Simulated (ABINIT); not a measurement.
# SnS2 (P-3m1): G0W0 with ABINIT, start to end, part 2 of 3

Wanted: ground state, empty states, screening and self-energy for SnS2 (P-3m1).

ABINIT 10.8.3; PBE and many-body steps on it, plane waves. Known limits of the many-body steps: not at the basis limit; screening head approximate; coarse k mesh.

So far. Step 2 (Ground state): The gap is indirect, with the least direct gap 0.45 eV higher.

**3. Bands along the symmetry lines**

Level of this step: DFT, PBE with spin-orbit coupling, plane waves, norm-conserving pseudopotentials (ABINIT).

Levels along a band path, at the cheap level, show where the edges lie and whether the meshes to come will hold them.

Input file run.abi:

```
acell 3*1.0 Angstrom
rprim 
  3.645599877581 0.000000028408 0.000000000000
  -1.822799963392 3.157182091815 0.000000000000
  0.000000000000 0.000000000000 5.893400000000
ntypat 2
znucl 50 16
natom 3
typat 1 2 2
xred 
  0.000000000000 0.000000000000 0.000000000000
  0.333333333333 0.666666666667 0.252321583226
  0.666666666667 0.333333333333 0.747678416774
pp_dirpath "pseudos"
pseudos "Sn.upf, S.upf"
ecut 38
nspinor 2
iscf -2
irdden 1
kptopt 0
nkpt 39
kpt 
  0.00000000 0.00000000 0.00000000
  0.12500000 -0.00000001 0.00000000
  0.25000001 -0.00000001 0.00000000
  0.37500001 -0.00000002 0.00000000
  0.50000001 -0.00000002 0.00000000
  0.45833334 0.08333331 0.00000000
  0.41666667 0.16666665 0.00000000
  0.37500001 0.24999998 0.00000000
  0.33333334 0.33333331 0.00000000
  0.25000000 0.24999998 0.00000000
  0.16666667 0.16666665 0.00000000
  0.08333334 0.08333333 0.00000000
  0.00000000 0.00000000 0.00000000
  0.00000000 0.00000000 0.12500000
  0.00000000 0.00000000 0.25000000
  0.00000000 0.00000000 0.37500000
  0.00000000 0.00000000 0.50000000
  0.12500000 -0.00000001 0.50000000
  0.25000001 -0.00000001 0.50000000
  0.37500001 -0.00000002 0.50000000
  0.50000001 -0.00000002 0.50000000
  0.45833334 0.08333331 0.50000000
  0.41666667 0.16666665 0.50000000
  0.37500001 0.24999998 0.50000000
  0.33333334 0.33333331 0.50000000
  0.25000000 0.24999998 0.50000000
  0.16666667 0.16666665 0.50000000
  0.08333334 0.08333333 0.50000000
  0.00000000 0.00000000 0.50000000
  0.50000001 -0.00000002 0.50000000
  0.50000001 -0.00000002 0.37500000
  0.50000001 -0.00000002 0.25000000
  0.50000001 -0.00000002 0.12500000
  0.50000001 -0.00000002 0.00000000
  0.33333334 0.33333331 0.50000000
  0.33333334 0.33333331 0.37500000
  0.33333334 0.33333331 0.25000000
  0.33333334 0.33333331 0.12500000
  0.33333334 0.33333331 0.00000000
istwfk *1
nband 50
nbdbuf 6
tolwfr 1e-08
nstep 40
prtwf 0
prtvol 0
indata_prefix "in"
outdata_prefix "out"
tmpdata_prefix "tmp"
```

On the command line:

```sh
$ OMP_NUM_THREADS=1 mpirun -n 4 abinit run.abi > log
```

Numbers of over 12 decimals in the logs are rounded to 6 here.

What it wrote:

```text
.Version 10.8.3 of ABINIT. v10.8.2 released Aug 2026.

 Symmetries : space group P-3 m 1 (#164); Bravais hP (primitive hexag.)
[... echo of the input left out ...]
== DATASET  1 ==================================================================
-   mpi_nproc: 4, omp_nthreads: 1 (-1 if OMP is not activated)

--- !DatasetInfo
iteration_state: {dtset: 1, }
dimensions: {natom: 3, nkpt: 39, mband: 50, nsppol: 1, nspinor: 2, nspden: 1, mpw: 5185, }
cutoff_energies: {ecut:  38.0, pawecutdg:  -1.0, }
electrons: {nelect:   3.40000000E+01, charge:   0.00000000E+00, occopt:   1.00000000E+00, tsmear:   1.00000000E-02, }

 Real(R)+Recip(G) space primitive vectors, cartesian coordinates (Bohr,Bohr^-1):
 R(1)=  6.8891853  0.0000001  0.0000000  G(1)=  0.1451550  0.0838053  0.0000000
 R(2)= -3.4445927  5.9662095  0.0000000  G(2)= -0.0000000  0.1676106  0.0000000
 R(3)=  0.0000000  0.0000000 11.1369120  G(3)=  0.0000000  0.0000000  0.0897915
 Unit cell volume ucvol=  4.5775295E+02 bohr^3
 Angles (23,13,12)=  9.00000000E+01  9.00000000E+01  1.20000000E+02 degrees

 getcut: wavevector=  0.0000  0.0000  0.0000  ngfft=  40  40  64
         ecut(hartree)=     38.000   => boxcut(ratio)=   2.07090

--- Pseudopotential description ------------------------------------------------
- Sn Generated using ONCVPSP code by D. R. Hamann
- 50.00000  22.00000  180506                  znucl, zion, pspdat
12 -101130 2 -1 1668                          pspcod,pspxc,lmax,lloc,mmax
     nproj     2     4     3     0
     spin-orbit psp
        nprojso     4     4     0
  pspatm : epsatm=   27.32337284
         --- l  ekb(1:nproj) -->
             0   -0.678075    9.702687
             1    4.026533   -0.265618   -0.003545    0.000274
             2   -2.337209   -0.597339   -0.000037
  spin-orbit 1    0.545900   -0.136511    0.026545   -0.002101
  spin-orbit 2    0.062527    0.018109   -0.000638   -0.000024
 pspatm: atomic psp has been read  and splines computed

- S Generated using ONCVPSP code by D. R. Hamann
- 16.00000   6.00000  180416                  znucl, zion, pspdat
12 -101130 2 -1 1146                          pspcod,pspxc,lmax,lloc,mmax
     nproj     2     3     2     0
     spin-orbit psp
        nprojso     3     3     0
  pspatm : epsatm=    9.02154350
         --- l  ekb(1:nproj) -->
             0    0.574336    6.763597
             1    3.228904    0.888476    0.000329
             2   -3.547470   -0.986489
  spin-orbit 1    0.096764   -0.027776    0.009511
  spin-orbit 2    0.001615    0.000361   -0.000189
 pspatm: atomic psp has been read  and splines computed

--------------------------------------------------------------------------------

================================================================================
 prteigrs : about to open file out_EIG
 Non-SCF case, kpt    1 (  0.00000  0.00000  0.00000), residuals and eigenvalues=
[...]
3.05E-06  1.59E-05
[...]
Non-SCF case, kpt    3 (  0.25000 -0.00000  0.00000), residuals and eigenvalues=
[...]
Non-SCF case, kpt   38 (  0.33333  0.33333  0.12500), residuals and eigenvalues=
[...]
Non-SCF case, kpt   39 (  0.33333  0.33333  0.00000), residuals and eigenvalues=
[...]
4.2225E-01  4.2225E-01  4.3034E-01  4.3034E-01  4.5845E-01  4.5845E-01
  4.6694E-01  4.6694E-01  5.0551E-01  5.0551E-01  5.0662E-01  5.0662E-01
[...]
--- !ResultsGS
iteration_state: {dtset: 1, }
comment   : Summary of ground state results
lattice_vectors:
- [  6.8891853,   0.0000001,   0.0000000, ]
- [ -3.4445927,   5.9662095,   0.0000000, ]
- [  0.0000000,   0.0000000,  11.1369120, ]
lattice_lengths: [   6.88919,    6.88919,   11.13691, ]
lattice_angles: [ 90.000,  90.000, 120.000, ] # degrees, (23, 13, 12)
lattice_volume:   4.5775295E+02
convergence: {deltae:  0.000E+00, res2:  0.000E+00, residm:  9.931E-09, diffor:  0.000E+00, }
etotal    :  -2.43645412E+02
entropy   :   0.00000000E+00
fermie    :   1.74876352E-01
cartesian_stress_tensor: null
pressure_GPa: null
xred      :
- [  0.0000E+00,   0.0000E+00,   0.0000E+00, Sn]
- [  3.3333E-01,   6.6667E-01,   2.5232E-01,  S]
- [  6.6667E-01,   3.3333E-01,   7.4768E-01,  S]
cartesian_forces: null
force_length_stats: {min: null, max: null, mean: null, }

 Integrated electronic density in atomic spheres:
 ------------------------------------------------
 Atom  Sphere_radius  Integrated_density
[...]
================================================================================

 ----iterations are completed or convergence reached----

 Mean square residual over all n,k,spin=   49.850E-10; max=  99.312E-10
 reduced coordinates (array xred) for    3 atoms
[...]
0.333333333333      0.666666666667      0.252321583226
       0.666666666667      0.333333333333      0.747678416774

 cartesian coordinates (angstrom) at end:
    1      0.000000     0.000000     0.000000
    2     -1.6401e-08     2.104788     1.487032
    3      1.822800     1.052394     4.406368
 length scales=  1.889726125908  1.889726125908  1.889726125908 bohr
              =  1.000000000000  1.000000000000  1.000000000000 angstroms
 prteigrs : about to open file out_EIG
 Eigenvalues (hartree) for nkpt=  39  k points:
 kpt#   1, nband= 50, wtk=  1.00000, kpt=  0.0000  0.0000  0.0000 (reduced coord)
[...]
kpt#   2, nband= 50, wtk=  1.00000, kpt=  0.1250 -0.0000  0.0000 (reduced coord)
[...]
kpt#   3, nband= 50, wtk=  1.00000, kpt=  0.2500 -0.0000  0.0000 (reduced coord)
[...]
kpt#  38, nband= 50, wtk=  1.00000, kpt=  0.3333  0.3333  0.1250 (reduced coord)
[...]
0.62260    0.62394
 kpt#  39, nband= 50, wtk=  1.00000, kpt=  0.3333  0.3333  0.0000 (reduced coord)
[...]
0.12235    0.12235    0.24670    0.24670    0.42225    0.42225    0.43034    0.43034
   0.45845    0.45845    0.46694    0.46694    0.50551    0.50551    0.50662    0.50662
   0.63312    0.63620

== END DATASET(S) ==============================================================
================================================================================

 -outvars: echo values of variables after computation  --------
            nband          50
             nkpt          39
          spgroup         164
 [... the other variables as echoed above ...]

 Calculation completed.
```

Run time: 1.8 min. Hardware: 4 MPI ranks of Arm Neoverse V2, shared host; peak memory 0.59 GiB.

Numbers from this step:

- gap: 1.385 eV
- k of the valence top: 0.0833, 0.0833, 0
- k of the conduction bottom: 0.5, 0, 0.375
- least direct gap: 1.894 eV

The gap is 1.385 eV, −0.059 eV from the run before at this level.

Electronic bands along the path, in eV, zero at the top of the highest filled band:

| point | band 31 | band 32 | band 33 | band 34 | band 35 | band 36 | band 37 | band 38 |
| --- | --- | --- | --- | --- | --- | --- | --- | --- |
| Γ | -0.33 | -0.33 | -0.02 | -0.02 | 1.90 | 1.90 | 3.66 | 3.66 |
| M | -1.09 | -1.09 | -0.29 | -0.29 | 1.71 | 1.71 | 4.43 | 4.43 |
| K | -1.46 | -1.46 | -1.45 | -1.45 | 1.93 | 1.93 | 6.71 | 6.71 |
| Γ | -0.33 | -0.33 | -0.02 | -0.02 | 1.90 | 1.90 | 3.66 | 3.66 |
| A | -0.23 | -0.23 | -0.18 | -0.18 | 3.10 | 3.10 | 3.71 | 3.71 |
| L | -0.76 | -0.76 | -0.65 | -0.65 | 1.44 | 1.44 | 4.63 | 4.63 |
| H | -0.38 | -0.38 | -0.36 | -0.36 | 2.97 | 2.97 | 5.13 | 5.13 |
| A | -0.23 | -0.23 | -0.18 | -0.18 | 3.10 | 3.10 | 3.71 | 3.71 |
| jump to L | -0.76 | -0.76 | -0.65 | -0.65 | 1.44 | 1.44 | 4.63 | 4.63 |
| M | -1.09 | -1.09 | -0.29 | -0.29 | 1.71 | 1.71 | 4.43 | 4.43 |
| jump to H | -0.38 | -0.38 | -0.36 | -0.36 | 2.97 | 2.97 | 5.13 | 5.13 |
| K | -1.46 | -1.46 | -1.45 | -1.45 | 1.93 | 1.93 | 6.71 | 6.71 |

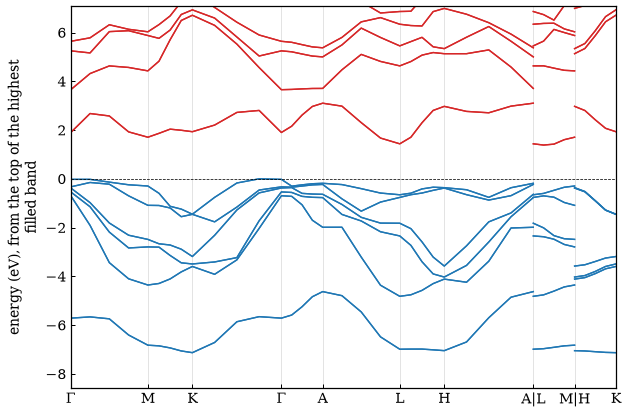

Electronic bands along the path; lines of filled and empty bands in two colours.

**4. Empty states on the mesh, 3×3×2 mesh, 170 bands**

The sums over transitions need many empty states on a uniform mesh; this step solves for them.

Input file run.abi:

```
acell 3*1.0 Angstrom
rprim 
  3.645599877581 0.000000028408 0.000000000000
  -1.822799963392 3.157182091815 0.000000000000
  0.000000000000 0.000000000000 5.893400000000
ntypat 2
znucl 50 16
natom 3
typat 1 2 2
xred 
  0.000000000000 0.000000000000 0.000000000000
  0.333333333333 0.666666666667 0.252321583226
  0.666666666667 0.333333333333 0.747678416774
pp_dirpath "pseudos"
pseudos "Sn.upf, S.upf"
ecut 38
nspinor 2
ngkpt 3 3 2
nshiftk 1
shiftk 0 0 0
kptopt 1
chksymbreak 0
iscf -2
irdden 1
istwfk *1
nband 170
nbdbuf 14
tolwfr 1e-09
nstep 60
prtvol 0
indata_prefix "in"
outdata_prefix "out"
tmpdata_prefix "tmp"
```

What it wrote:

```text
.Version 10.8.3 of ABINIT. v10.8.2 released Aug 2026.

 Symmetries : space group P-3 m 1 (#164); Bravais hP (primitive hexag.)
[... echo of the input left out ...]
== DATASET  1 ==================================================================
-   mpi_nproc: 4, omp_nthreads: 1 (-1 if OMP is not activated)

--- !DatasetInfo
iteration_state: {dtset: 1, }
dimensions: {natom: 3, nkpt: 6, mband: 170, nsppol: 1, nspinor: 2, nspden: 1, mpw: 5179, }
cutoff_energies: {ecut:  38.0, pawecutdg:  -1.0, }
electrons: {nelect:   3.40000000E+01, charge:   0.00000000E+00, occopt:   1.00000000E+00, tsmear:   1.00000000E-02, }

 Real(R)+Recip(G) space primitive vectors, cartesian coordinates (Bohr,Bohr^-1):
 R(1)=  6.8891853  0.0000001  0.0000000  G(1)=  0.1451550  0.0838053  0.0000000
 R(2)= -3.4445927  5.9662095  0.0000000  G(2)= -0.0000000  0.1676106  0.0000000
 R(3)=  0.0000000  0.0000000 11.1369120  G(3)=  0.0000000  0.0000000  0.0897915
 Unit cell volume ucvol=  4.5775295E+02 bohr^3
 Angles (23,13,12)=  9.00000000E+01  9.00000000E+01  1.20000000E+02 degrees

 getcut: wavevector=  0.0000  0.0000  0.0000  ngfft=  40  40  64
         ecut(hartree)=     38.000   => boxcut(ratio)=   2.07090

--- Pseudopotential description ------------------------------------------------
- Sn Generated using ONCVPSP code by D. R. Hamann
- 50.00000  22.00000  180506                  znucl, zion, pspdat
12 -101130 2 -1 1668                          pspcod,pspxc,lmax,lloc,mmax
     nproj     2     4     3     0
     spin-orbit psp
        nprojso     4     4     0
  pspatm : epsatm=   27.32337284
         --- l  ekb(1:nproj) -->
             0   -0.678075    9.702687
             1    4.026533   -0.265618   -0.003545    0.000274
             2   -2.337209   -0.597339   -0.000037
  spin-orbit 1    0.545900   -0.136511    0.026545   -0.002101
  spin-orbit 2    0.062527    0.018109   -0.000638   -0.000024
 pspatm: atomic psp has been read  and splines computed

- S Generated using ONCVPSP code by D. R. Hamann
- 16.00000   6.00000  180416                  znucl, zion, pspdat
12 -101130 2 -1 1146                          pspcod,pspxc,lmax,lloc,mmax
     nproj     2     3     2     0
     spin-orbit psp
        nprojso     3     3     0
  pspatm : epsatm=    9.02154350
         --- l  ekb(1:nproj) -->
             0    0.574336    6.763597
             1    3.228904    0.888476    0.000329
             2   -3.547470   -0.986489
  spin-orbit 1    0.096764   -0.027776    0.009511
  spin-orbit 2    0.001615    0.000361   -0.000189
 pspatm: atomic psp has been read  and splines computed

--------------------------------------------------------------------------------

================================================================================
 prteigrs : about to open file out_EIG
 Non-SCF case, kpt    1 (  0.00000  0.00000  0.00000), residuals and eigenvalues=
  2.83E-10  4.63E-10  2.47E-10  3.78E-10  1.87E-10  4.21E-10  3.51E-10  3.74E-10
  9.21E-11  1.41E-10  7.46E-11  1.22E-10  7.67E-11  1.03E-10  6.87E-11  1.45E-10
  8.60E-11  1.06E-10  3.79E-10  4.33E-10  3.53E-10  5.41E-10  4.00E-10  6.37E-10
[...]
9.35E-06  1.50E-04
 -4.5611E+00 -4.5611E+00 -3.1297E+00 -3.1297E+00 -2.8517E+00 -2.8517E+00
 -2.8515E+00 -2.8515E+00 -6.1670E-01 -6.1670E-01 -6.1551E-01 -6.1551E-01
 -5.7941E-01 -5.7941E-01 -5.7762E-01 -5.7762E-01 -5.7744E-01 -5.7744E-01
[...]
1.9471E+00  1.9471E+00  1.9637E+00  1.9637E+00  1.9642E+00  1.9642E+00
  1.9973E+00  1.9973E+00  2.0146E+00  2.0148E+00  2.0164E+00  2.0188E+00
  2.0239E+00  2.0247E+00
 prteigrs : prtvol=0 or 1, do not print more k-points.

--- !ResultsGS
iteration_state: {dtset: 1, }
comment   : Summary of ground state results
lattice_vectors:
- [  6.8891853,   0.0000001,   0.0000000, ]
- [ -3.4445927,   5.9662095,   0.0000000, ]
- [  0.0000000,   0.0000000,  11.1369120, ]
lattice_lengths: [   6.88919,    6.88919,   11.13691, ]
lattice_angles: [ 90.000,  90.000, 120.000, ] # degrees, (23, 13, 12)
lattice_volume:   4.5775295E+02
convergence: {deltae:  0.000E+00, res2:  0.000E+00, residm:  9.992E-10, diffor:  0.000E+00, }
etotal    :  -2.43645412E+02
entropy   :   0.00000000E+00
fermie    :   1.74876352E-01
cartesian_stress_tensor: null
pressure_GPa: null
xred      :
- [  0.0000E+00,   0.0000E+00,   0.0000E+00, Sn]
- [  3.3333E-01,   6.6667E-01,   2.5232E-01,  S]
- [  6.6667E-01,   3.3333E-01,   7.4768E-01,  S]
cartesian_forces: null
force_length_stats: {min: null, max: null, mean: null, }

 Integrated electronic density in atomic spheres:
 ------------------------------------------------
 Atom  Sphere_radius  Integrated_density
[...]
================================================================================

 ----iterations are completed or convergence reached----

 Mean square residual over all n,k,spin=   42.859E-11; max=  99.921E-11
 reduced coordinates (array xred) for    3 atoms
[...]
0.333333333333      0.666666666667      0.252321583226
       0.666666666667      0.333333333333      0.747678416774

 cartesian coordinates (angstrom) at end:
    1      0.000000     0.000000     0.000000
    2     -1.6401e-08     2.104788     1.487032
    3      1.822800     1.052394     4.406368
 length scales=  1.889726125908  1.889726125908  1.889726125908 bohr
              =  1.000000000000  1.000000000000  1.000000000000 angstroms
 prteigrs : about to open file out_EIG
 Eigenvalues (hartree) for nkpt=   6  k points:
 kpt#   1, nband=170, wtk=  0.05556, kpt=  0.0000  0.0000  0.0000 (reduced coord)
[...]
1.85773    1.85773    1.94611    1.94611    1.94710    1.94710    1.96366    1.96366
   1.96423    1.96423    1.99731    1.99731    2.01457    2.01477    2.01638    2.01884
   2.02387    2.02472
 prteigrs : prtvol=0 or 1, do not print more k-points.

== END DATASET(S) ==============================================================
================================================================================

 -outvars: echo values of variables after computation  --------
            nband         170
             nkpt           6
          spgroup         164
 [... the other variables as echoed above ...]

 Calculation completed.
```

Elapsed: 2.3 min, on 4 MPI ranks; peak memory 0.5 GiB.

This step gave:

```
gap                                                           : 1.871 eV
k of the valence top                                          : 0, 0, 0
k of the conduction bottom                                    : 0.3333, 0, 0.5
least direct gap                                              : 1.922 eV
k points computed                                             : 6
lowest point of the top converged band, above the valence top : 45.93 eV
```

On this mesh the gap is 1.871 eV. The earlier step found 1.444 eV, so this mesh misses an edge.

**5. Screening, 3×3×2 mesh, 156 bands, screening to 119.7 eV**

The RPA dielectric matrix is built and inverted for each q.

This step: RPA screening on PBE with spin-orbit coupling, plane waves, norm-conserving pseudopotentials.

run.abi, as its differences from that of step 4:

```diff
@@ -22,10 +22,11 @@
 chksymbreak 0
-iscf -2
-irdden 1
 istwfk *1
-nband 170
-nbdbuf 14
-tolwfr 1e-09
-nstep 60
-prtvol 0
+occopt 1
+irdwfk 1
+optdriver 3
+nband 156
+ecuteps 4.4
+inclvkb 0
+awtr 1
+symchi 1
 indata_prefix "in"
```

What it wrote:

```text
.Version 10.8.3 of ABINIT. v10.8.2 released Aug 2026.

 Symmetries : space group P-3 m 1 (#164); Bravais hP (primitive hexag.)
[... echo of the input left out ...]
== DATASET  1 ==================================================================
-   mpi_nproc: 4, omp_nthreads: 1 (-1 if OMP is not activated)

--- !DatasetInfo
iteration_state: {dtset: 1, }
dimensions: {natom: 3, nkpt: 6, mband: 156, nsppol: 1, nspinor: 2, nspden: 1, mpw: 5179, }
cutoff_energies: {ecut:  38.0, pawecutdg:  -1.0, }
electrons: {nelect:   3.40000000E+01, charge:   0.00000000E+00, occopt:   1.00000000E+00, tsmear:   1.00000000E-02, }

 SCREENING: Calculation of the susceptibility and dielectric matrices

 Based on a program developped by R.W. Godby, V. Olevano, G. Onida, and L. Reining.
 Incorporated in ABINIT by V. Olevano, G.-M. Rignanese, and M. Torrent.
.Using double precision arithmetic ; gwpc =  8

[... cell and pseudopotentials left out ...]
--------------------------------------------------------------------------------

 ==== K-mesh for the wavefunctions ====
 Number of points in the irreducible wedge :     6
[... list of points left out ...]
 Together with 12 symmetry operations and time-reversal symmetry
 yields    18 points in the full Brillouin Zone.

 ==== Q-mesh for the screening function ====
 Number of points in the irreducible wedge :     6
[... list of points left out ...]
 Together with 12 symmetry operations and time-reversal symmetry
 yields    18 points in the full Brillouin Zone.

 setmesh: FFT mesh size selected  =    24x   24x   45
          total number of points  =        25920

 vcoul_init : cutoff-mode = AUXILIARY_FUNCTION
 q-points for optical limit:   1
     1)      0.000010    0.000020    0.000030

- screening: taking advantage of time-reversal symmetry
- Maximum band index for partially occupied states nbvw = 34
- Remaining bands to be divided among processors   nbcw = 122
- Number of bands treated by each node ~30

 Number of electrons calculated from density =   34.0000; Expected =   34.0000
 average of density, n =  0.074276
 r_s =    1.4758
 omega_plasma =   26.2893 [eV]

 calculating chi0 at frequencies [eV] :
  1    0.000000E+00    0.000000E+00
  2    0.000000E+00    2.628933E+01

--------------------------------------------------------------------------------
  q-point number  1        q = ( 0.000000, 0.000000, 0.000000) [r.l.u.]
--------------------------------------------------------------------------------
[... chi0 elements left out ...]
 For q-point:  0.000010 0.000020 0.000030
  dielectric constant =  12.6531
  dielectric constant without local fields =  14.8887

  Average fulfillment of the sum rule on Im[epsilon] for q-point    1 :     49.14  [%]
[... wings left out ...]
  q-point number  2        q = ( 0.333333, 0.000000, 0.000000) [r.l.u.]
--------------------------------------------------------------------------------
[... chi0 elements left out ...]
  Average fulfillment of the sum rule on Im[epsilon] for q-point    2 :     54.46  [%]

 [... 4 further q-points ...]
```

Wall time 72 s (4 MPI ranks); peak memory 1.7 GiB.

This step gave:

| Item | Value |
| --- | --- |
| ε∞ with local fields, on this mesh, along the program's q direction | 12.65 |
| the same without local fields | 14.89 |
| plasma frequency | 26.29 eV |
| plane waves in the screening matrix | 197 |

Local fields lower ε∞ by 15 %. On a Γ-centred mesh this coarse the value itself is usually too large, while a short band sum pulls it down.

[end of part 2 of 3]

[Paths, hosts, dates, memory and timing lines, banners, echoed tables and standing remarks are left out of the program output.]

[Logs are printed without paths, hosts, clocks, repeated set-up lines and the standing remarks that a program may print on its own settings, such as how far it seeks lower states.]

[Runs of the session that timed out or met a known fault of the program may be left out.]

[Hosts, paths, dates, database ids (printed as entryN), source tags and the programs' standing remarks are cut or masked in the printed files.]

[G0W0 gaps are taken among the corrected bands and points alone; a level outside them can change the order at an edge.]

[Where the unnamed code stands beside ABINIT at settings called matched, ABINIT's density can come from a denser mesh and the files from another edition; pairs whose starting gaps differed by over 0.03 eV were left out, so agreement reads better than it is.]
